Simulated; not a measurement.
**CdGa15As16 (charge −1): geometry relaxation (part 1 of 2)**

CdGa15As16 (defect cell, 32 atoms in the cell, total charge −1), computed with DFT, LDA, plane waves, PAW, no spin polarisation.

The structure derives from a Materials Project entry. It belongs to a series of runs on one base structure; here: Cd on a Ga site (a), charge -1, atoms relaxed at the host's cell.

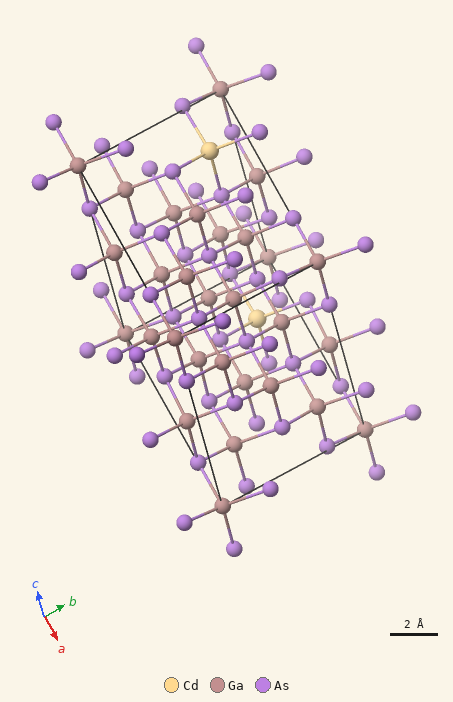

Fig. 1: The starting structure (ball-and-stick view of the cell of the calculation, seen at an oblique angle; bonded neighbours outside the cell are drawn too).

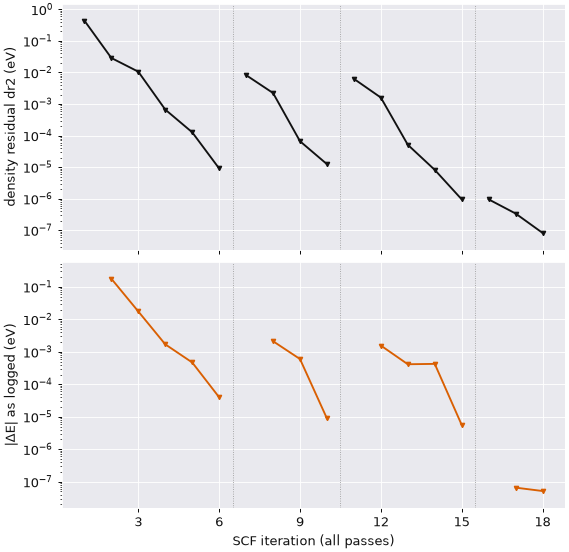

Fig. 2: Convergence of the self-consistent field: density residual dr2 and size of the energy change against the SCF iteration. The dotted lines part the SCF passes of the relaxation: geometry steps, rejected trials and re-solves on a re-selected basis. The passes take 6, 4, 5 and 3 iterations.

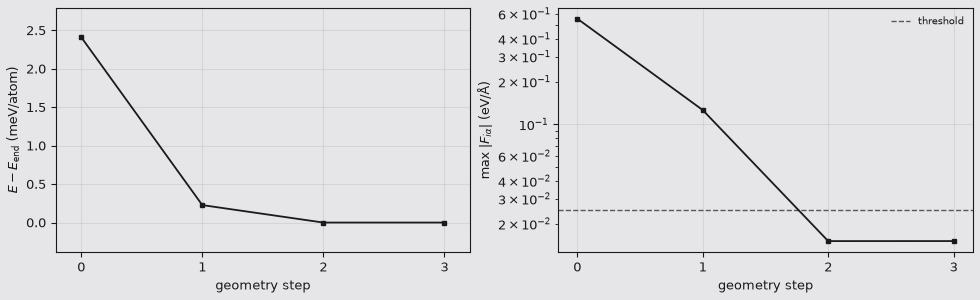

Fig. 3: Progress of the relaxation, step by step (the first geometry is step 0 here and step 1 in the log).

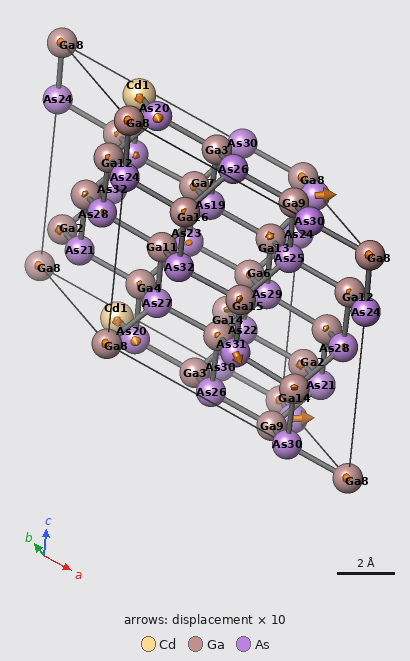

Fig. 4: The starting structure with the displacements as orange arrows, magnified 10 times (ball-and-stick view of the cell of the calculation, seen slightly off an axis). The atom that moves furthest is As18 (0.078 Å). By element the largest moves are As 0.078 Å, Cd 0.036 Å, Ga 0.033 Å. The lattice vectors keep their values. Among the contacts that change: Ga14–As31 2.435 → 2.386 Å, Cd1–As18 2.592 → 2.542 Å, Ga13–As18 2.343 → 2.385 Å, Ga7–As17 2.422 → 2.386 Å. Among the angles that change: Cd1–As18–Ga2 104.3° → 107.5°, Cd1–As18–Ga8 104.6° → 107.4°, As18–Ga2–As22 105.1° → 107.9°. Over 3 geometry steps the energy falls by 2.4 meV per atom. The largest force component goes from 0.56 to 0.015 eV/Å. (Atoms are counted from 1 in the order of the input.)

The input that produced these results follows, with the program's output.

### Input
```yaml
crystal:
  lattice:
    - [-5.6033815718, -5.6033815718, 5.6033815718]
    - [5.6033815718, -5.6033815718, -5.6033815718]
    - [5.6033815718, 5.6033815718, 5.6033815718]
  atoms:
    - { symbol: Cd, position: [0.2491360709, 0.7553852258, 0.0037604041] }
    - { symbol: Ga, position: [-0.0016222527, 0.7507467559, 0.2516080606] }
    - { symbol: Ga, position: [0.4996974053, 0.4970440121, 0.0004758439] }
    - { symbol: Ga, position: [0.2525452988, 0.4960203643, 0.248408355] }
    - { symbol: Ga, position: [0.0040249598, 0.5020266665, 0.4969197484] }
    - { symbol: Ga, position: [0.7516171414, 0.7511299189, 0.5021034333] }
    - { symbol: Ga, position: [0.499974869, 0.750425509, 0.7475392364] }
    - { symbol: Ga, position: [-0.002307647, 0.0017744197, 0.0005948205] }
    - { symbol: Ga, position: [0.7507979929, 0.2521706828, 0.0001187655] }
    - { symbol: Ga, position: [0.507610415, 0.2538924381, 0.2557018916] }
    - { symbol: Ga, position: [0.2495941975, 0.2497042411, 0.4986536364] }
    - { symbol: Ga, position: [0.0047028267, 0.2480477514, 0.7527760589] }
    - { symbol: Ga, position: [0.7472673294, 0.4997410972, 0.7495909369] }
    - { symbol: Ga, position: [0.7529286936, 0.00352621, 0.253577709] }
    - { symbol: Ga, position: [0.5073174268, 0.0051344703, 0.5035976758] }
    - { symbol: Ga, position: [0.2523021826, -0.0011290232, 0.7450301544] }
    - { symbol: As, position: [0.2476798476, 0.7508192764, 0.7384934967] }
    - { symbol: As, position: [-0.0233098516, 0.7470874067, -0.0045432699] }
    - { symbol: As, position: [0.4954388966, 0.4997034965, 0.7498340584] }
    - { symbol: As, position: [0.2508563762, 0.4939902138, 0.0016985492] }
    - { symbol: As, position: [0.0007421917, 0.5001282377, 0.2467963404] }
    - { symbol: As, position: [0.7461239213, 0.7504003018, 0.2510272072] }
    - { symbol: As, position: [0.4991719451, 0.7504423306, 0.4984097234] }
    - { symbol: As, position: [0.0012711545, -0.0022100976, 0.7506025505] }
    - { symbol: As, position: [0.7541506278, 0.2535638238, 0.753474869] }
    - { symbol: As, position: [0.4985678879, 0.2479788646, 0.0004226946] }
    - { symbol: As, position: [0.2513365037, 0.2479121847, 0.2503987331] }
    - { symbol: As, position: [0.0009914455, 0.2527625298, 0.5027668649] }
    - { symbol: As, position: [0.7545203065, 0.5044102179, 0.5037245668] }
    - { symbol: As, position: [0.7457912089, 0.0016662289, 0.000520177] }
    - { symbol: As, position: [0.5105839832, 0.0160739702, 0.2658186039] }
    - { symbol: As, position: [0.2514730584, 0.0016929764, 0.4972247968] }
  host:
    lattice:
      - [0.0, 2.8016907859, 2.8016907859]
      - [2.8016907859, 0.0, 2.8016907859]
      - [2.8016907859, 2.8016907859, 0.0]
    atoms:
      - { symbol: Ga, position: [0.0, 0.0, 0.0] }
      - { symbol: As, position: [0.75, 0.75, 0.75] }
total_charge: -1
basis:
  ecutwfc: 420
  xc_grid: 2
kpoints:
  mp_grid: { grid: [1, 1, 1], shift: [0.0, 0.0, 0.0] }
hamiltonian:
  xc: lda
scf:
  occupations: { method: gaussian, width: 0.02 }
output:
  forces: true
  stress: false
  eigenvalues: true
  charged_corrections:
    defect_position: [0.25, 0.75, 0.0]
    epsilon: [[15.8256, 0.0, 0.0], [0.0, 15.8256, 0.0], [0.0, 0.0, 15.8256]]
relax:
  adjacent_minimum: "off"
  f_tol: 0.025
  max_steps: 45
```

Command:
```bash
dft run input.yaml --threads 4 --pin off --max-ram 8192MiB --backend cpu --events-out ev --progress --plain --runs-dir out
```

### Log
```
Engine: dft, x86_64-unknown-linux-gnu
Pseudopotentials: kind: paw
Pseudopotential: Cd, paw, valence charge 20, recommended cutoff 420 eV (normal), Cd.paw
Pseudopotential: Ga, paw, valence charge 13, recommended cutoff 420 eV (normal), Ga.paw
Pseudopotential: As, paw, valence charge 15, recommended cutoff 420 eV (normal), As.paw
Functional definition: SPW92
  exchange = slater_x
  correlation = pw_c
Crystal: 32 atoms, lattice volume = 703.737 Å³
Basis set: ecut = 420 eV, 13811 PW (Γ), exchange–correlation on 144×144×144 points (8 copies of the dense FFT grid, shifted against one another)
Bands: 274, of which v1, the nominal top of the filled ones, is band 228 counted from 1 (227 counted from 0)
Symmetry: 1 space group operations
Space group: P1 (ITA 1), of the structure as read, at distance tolerance 8.9e-5 Å
k-points: 1
Non-local potential: Cd, projectors of the file, l = 0: 3, l = 1: 2, l = 2: 2, l = 3: 1
Non-local potential: Ga, projectors of the file, l = 0: 2, l = 1: 2, l = 2: 3, l = 3: 1
Non-local potential: As, projectors of the file, l = 0: 2, l = 1: 2, l = 2: 3, l = 3: 1
PAW form: soft (Blöchl's): semilocal exchange-correlation on the pseudo side does not see the compensation charge
PAW frozen core: Cd, regenerated for the run's functional, and the local potential with it (the file was generated under x = pbe(κ = 0.804, μ = 0.2195149727645171), c = pbe(β = 0.06672455060314922))
PAW frozen core: Ga, regenerated for the run's functional, and the local potential with it (the file was generated under x = pbe(κ = 0.804, μ = 0.2195149727645171), c = pbe(β = 0.06672455060314922))
PAW frozen core: As, regenerated for the run's functional, and the local potential with it (the file was generated under x = pbe(κ = 0.804, μ = 0.2195149727645171), c = pbe(β = 0.06672455060314922))
PAW one-centre angular grid: Cd, 590 points (default); XC on 64 Gauss nodes
PAW one-centre angular grid: Ga, 590 points (default); XC on 64 Gauss nodes
PAW one-centre angular grid: As, 590 points (default); XC on 64 Gauss nodes
Initial density: superposition of atomic densities (neutral atoms scaled as one to the charged cell's electrons: chi_scale 0, normalization atom), corrected by the library's trained network
Initial wavefunctions: pseudopotential atomic-orbital guess
Functional: x = slater, c = lda
SCF iter   1: F=—  HF=-140097.305442 eV  |F-HF|=—  |Δ(HF+E_count)|=         —  Δρ=1.11e-2  dr2=4.40e-1  ethr=1.77e-3  ⟨swp⟩=6.0  Hψ=887  notcnv=0  defer=2
preconditioner: auto → Resta (q_TF=auto, 2.538 Å⁻¹)  ε∞=3.7  [insulator: Δε(μ)=0.284 eV  Ē_g=14.334 eV  σ=0.020 eV  W_gap=1.00  n_scr=200 (ndim 8)  ℏωp=23.8 eV  f_vac=0.082  D(μ)=0.00/eV (n_scr^D=0)  ε∞_Penn≈3.7]
SCF iter   2: F=—  HF=-140097.127656 eV  |F-HF|=—  |Δ(HF+E_count)|=   1.78e-1  Δρ=3.13e-3  dr2=2.88e-2  ethr=9.65e-5  ⟨swp⟩=2.0  Hψ=551  notcnv=0  defer=39
SCF iter   3: F=—  HF=-140097.110113 eV  |F-HF|=—  |Δ(HF+E_count)|=   1.75e-2  Δρ=1.74e-3  dr2=1.06e-2  ethr=6.31e-6  ⟨swp⟩=2.0  Hψ=386  notcnv=0  defer=39
SCF iter   4: F=—  HF=-140097.108409 eV  |F-HF|=—  |Δ(HF+E_count)|=   1.70e-3  Δρ=3.89e-4  dr2=6.67e-4  ethr=2.32e-6  ⟨swp⟩=2.0  Hψ=386  notcnv=0  defer=39
SCF iter   5: F=—  HF=-140097.108879 eV  |F-HF|=—  |Δ(HF+E_count)|=   4.70e-4  Δρ=1.58e-4  dr2=1.27e-4  ethr=1.46e-7  ⟨swp⟩=2.0  Hψ=462  notcnv=0  defer=39
SCF iter   6: F=-140097.108915 eV  HF=-140097.108919 eV  |F-HF|=3.72e-6  |Δ(HF+E_count)|=   3.98e-5  Δρ=3.12e-5  dr2=9.06e-6  ethr=3.43e-9  ⟨swp⟩=8.0  Hψ=1452  notcnv=0
SCF 1 converged in 6 iterations: F = -140097.108915 eV  dr2 = 9.06e-6
  greatest PAW one-centre occupation: 1.000 electrons in one spin orbital (limit 2), on the Cd atom at site 0 (counted from 0), in its partial waves of l = 0
relax step   1: F+E_penalty+E_count = -140097.10891486 eV  Δ(F+E_penalty+E_count) = +0.000e0 eV  max|allowed force component| = 5.562e-1 eV/Å  Δτ_max = 0.0000 Å  (6 SCF iters, dr2 threshold 1.56e-5 eV, accepted)
Initial density: handed on by an earlier stage of this run
Initial wavefunctions: those handed on with the density
iter 1 solved again at ethr=1.78e-6 eV; its pass at ethr=3.10e-3 eV (dr2=8.13e-3 eV) is discarded
SCF iter   1: F=—  HF=-140097.181543 eV  |F-HF|=—  |Δ(HF+E_count)|=         —  Δρ=1.45e-3  dr2=8.24e-3  ethr=1.78e-6  ⟨swp⟩=2.0  Hψ=714  notcnv=0  defer=39
preconditioner: auto → Resta (q_TF=auto, 2.538 Å⁻¹)  ε∞=3.7  [insulator: Δε(μ)=0.375 eV  Ē_g=14.565 eV  σ=0.020 eV  W_gap=1.00  n_scr=200 (ndim 8)  ℏωp=23.8 eV  f_vac=0.076  D(μ)=0.00/eV (n_scr^D=0)  ε∞_Penn≈3.7]
SCF iter   2: F=—  HF=-140097.179426 eV  |F-HF|=—  |Δ(HF+E_count)|=   2.12e-3  Δρ=7.51e-4  dr2=2.23e-3  ethr=1.78e-6  ⟨swp⟩=2.0  Hψ=288  notcnv=0  defer=39
SCF iter   3: F=—  HF=-140097.178827 eV  |F-HF|=—  |Δ(HF+E_count)|=   5.99e-4  Δρ=9.59e-5  dr2=6.62e-5  ethr=4.89e-7  ⟨swp⟩=2.0  Hψ=399  notcnv=0  defer=39
SCF iter   4: F=-140097.178799 eV  HF=-140097.178818 eV  |F-HF|=1.93e-5  |Δ(HF+E_count)|=   8.86e-6  Δρ=4.36e-5  dr2=1.24e-5  ethr=4.24e-9  ⟨swp⟩=11.0  Hψ=1460  notcnv=0
SCF 2 converged in 4 iterations: F = -140097.178799 eV  dr2 = 1.24e-5
relax step   2: F+E_penalty+E_count = -140097.17879902 eV  Δ(F+E_penalty+E_count) = -6.988e-2 eV  max|allowed force component| = 1.264e-1 eV/Å  Δτ_max = 0.0505 Å  (4 SCF iters, dr2 threshold 1.93e-5 eV, accepted)
SCF iter   1: F=—  HF=-140097.187624 eV  |F-HF|=—  |Δ(HF+E_count)|=         —  Δρ=1.35e-3  dr2=6.29e-3  ethr=1.56e-5  ⟨swp⟩=4.0  Hψ=593  notcnv=0  defer=39
preconditioner: auto → Resta (q_TF=auto, 2.538 Å⁻¹)  ε∞=3.7  [insulator: Δε(μ)=0.399 eV  Ē_g=14.565 eV  σ=0.020 eV  W_gap=1.00  n_scr=200 (ndim 8)  ℏωp=23.8 eV  f_vac=0.076  D(μ)=0.00/eV (n_scr^D=0)  ε∞_Penn≈3.7]
SCF iter   2: F=—  HF=-140097.186064 eV  |F-HF|=—  |Δ(HF+E_count)|=   1.56e-3  Δρ=6.96e-4  dr2=1.60e-3  ethr=1.38e-6  ⟨swp⟩=2.0  Hψ=321  notcnv=0  defer=39
SCF iter   3: F=—  HF=-140097.185651 eV  |F-HF|=—  |Δ(HF+E_count)|=   4.14e-4  Δρ=8.37e-5  dr2=5.11e-5  ethr=3.51e-7  ⟨swp⟩=2.0  Hψ=393  notcnv=0  defer=39
SCF iter   4: F=—  HF=-140097.186075 eV  |F-HF|=—  |Δ(HF+E_count)|=   4.25e-4  Δρ=3.73e-5  dr2=8.18e-6  ethr=1.12e-8  ⟨swp⟩=2.0  Hψ=462  notcnv=0  defer=39
SCF iter   5: F=-140097.186070 eV  HF=-140097.186070 eV  |F-HF|=2.81e-7  |Δ(HF+E_count)|=   5.61e-6  Δρ=1.19e-5  dr2=9.50e-7  ethr=2.19e-10  ⟨swp⟩=9.0  Hψ=1444  notcnv=0
SCF 3 converged in 5 iterations: F = -140097.186070 eV  dr2 = 9.50e-7
relax step   3: F+E_penalty+E_count = -140097.18606956 eV  Δ(F+E_penalty+E_count) = -7.271e-3 eV  max|allowed force component| = 1.511e-2 eV/Å  Δτ_max = 0.0457 Å  (5 SCF iters, dr2 threshold 9.99e-7 eV, accepted)
iter 1 solved again at ethr=2.08e-10 eV; its pass at ethr=3.10e-3 eV (dr2=9.49e-7 eV) is discarded
SCF iter   1: F=—  HF=-140097.186070 eV  |F-HF|=—  |Δ(HF+E_count)|=         —  Δρ=1.19e-5  dr2=9.50e-7  ethr=2.08e-10  ⟨swp⟩=1.0  Hψ=640  notcnv=0
preconditioner: auto → Resta (q_TF=auto, 2.538 Å⁻¹)  ε∞=3.7  [insulator: Δε(μ)=0.400 eV  Ē_g=14.561 eV  σ=0.020 eV  W_gap=1.00  n_scr=200 (ndim 8)  ℏωp=23.8 eV  f_vac=0.076  D(μ)=0.00/eV (n_scr^D=0)  ε∞_Penn≈3.7]
SCF iter   2: F=—  HF=-140097.186070 eV  |F-HF|=—  |Δ(HF+E_count)|=   6.56e-8  Δρ=6.70e-6  dr2=3.38e-7  ethr=2.08e-10  ⟨swp⟩=2.0  Hψ=409  notcnv=0
SCF iter   3: F=-140097.186070 eV  HF=-140097.186070 eV  |F-HF|=2.12e-8  |Δ(HF+E_count)|=   5.16e-8  Δρ=3.10e-6  dr2=8.21e-8  ethr=2.19e-11  ⟨swp⟩=3.0  Hψ=1016  notcnv=0
SCF 4 converged in 3 iterations: F = -140097.186070 eV  dr2 = 8.21e-8
relax step   4: F+E_penalty+E_count = -140097.18606980 eV  Δ(F+E_penalty+E_count) = -2.459e-7 eV  max|allowed force component| = 1.512e-2 eV/Å  Δτ_max = 0.0000 Å  (3 SCF iters, accepted)
SCF converged after 3 iterations
Free energy (F): -140097.186070 eV
Harris-Foulkes:  -140097.186070 eV  (|F-HF|=2.12e-8)
Internal energy: -140097.186070 eV  (E = F + TS)
E sigma→0 (E₀):  -140097.186070 eV
Fermi energy:    8.832470 eV
--- Per-component energies (eV) ---
  E_band       = -5363.077714
  E_kinetic    = 3951.825169
  E_local      = -63735.681198  (includes V_loc(G=0)·N_el)
  E_nonlocal   = -4193.275067
  E_hartree    = 32078.971232
  E_xc         = -2490.120477
  E_vxc        = -2399.481514  (∫ρ·V_xc dr)
  E_paw        = -60714.492667  (= ΣΔE_a)
  E_vpaw       = -3144.411819  (= ΣTr[D̂ρ^β])
  E_aug_tail   = -0.001671  (compensation charges beyond the density's cutoff)
  E_ewald      = -45054.308838
  E_core_change = 59.897448  (= ΣΔE_core)
  E_smearing   = -0.000000  (= −TS)
  E_closure    = 0.000000  (closes the sum)
  E_deformation_potential = -14.675953  (in the stress; not in F)
  Σ components = -140097.186070   (vs F -140097.186070, Δ=0.00e0)
--- Forces (eV/Å), atoms counted from 1 ---
  atom   1  Cd    -0.00258222     0.00016539     0.00167253
  atom   2  Ga    -0.00311300    -0.00606988    -0.00044813
  atom   3  Ga     0.00292522    -0.00179731    -0.00054313
  atom   4  Ga     0.00589812    -0.00328579    -0.00290803
  atom   5  Ga     0.00440117     0.00457336     0.00313422
  atom   6  Ga    -0.00085498    -0.00171058    -0.00109466
  atom   7  Ga     0.00171138     0.00059424     0.00064020
  atom   8  Ga    -0.00259029    -0.00032799     0.00476400
  atom   9  Ga    -0.00222056     0.00261737     0.00234614
  atom  10  Ga    -0.00359119     0.00417292    -0.00723379
  atom  11  Ga     0.00058082    -0.00046280     0.00020693
  atom  12  Ga     0.00500343    -0.00369877    -0.00550028
  atom  13  Ga    -0.00380150    -0.00269151     0.00200965
  atom  14  Ga    -0.00145814     0.00264735    -0.00120358
  atom  15  Ga    -0.00362499     0.00578399    -0.00335058
  atom  16  Ga     0.00541885     0.00306398     0.00266597
  atom  17  As     0.00271860     0.00637195     0.00772100
  atom  18  As    -0.00594666    -0.00801951     0.01511857
  atom  19  As     0.00100137    -0.00069466     0.00065236
  atom  20  As     0.00364228    -0.00117019    -0.01120718
  atom  21  As    -0.00006899    -0.00110676    -0.00047636
  atom  22  As    -0.00045377    -0.00022933     0.00345182
  atom  23  As     0.00027821     0.00040782     0.00415742
  atom  24  As     0.00125325    -0.00036686    -0.00228440
  atom  25  As     0.00270436    -0.00165532    -0.00373733
  atom  26  As    -0.00053871    -0.00207587    -0.00108141
  atom  27  As     0.00011999    -0.00025520    -0.00164817
  atom  28  As    -0.00102301    -0.00405581     0.00185039
  atom  29  As    -0.00012679     0.00478810    -0.00093483
  atom  30  As    -0.00006020    -0.00253469     0.00002129
  atom  31  As    -0.00545348     0.00592246    -0.00824307
  atom  32  As    -0.00017091     0.00105711     0.00152776
  max |Σ_I F_I| component: 4.53e-5 eV/Å
```

The LDA relaxation behind this (32 atoms in its input) took 22 s of wall time on 4 threads of Intel Xeon at 2.7 GHz, with a peak memory of 0.95 GiB. The machine was shared with other jobs. The program was a development build.
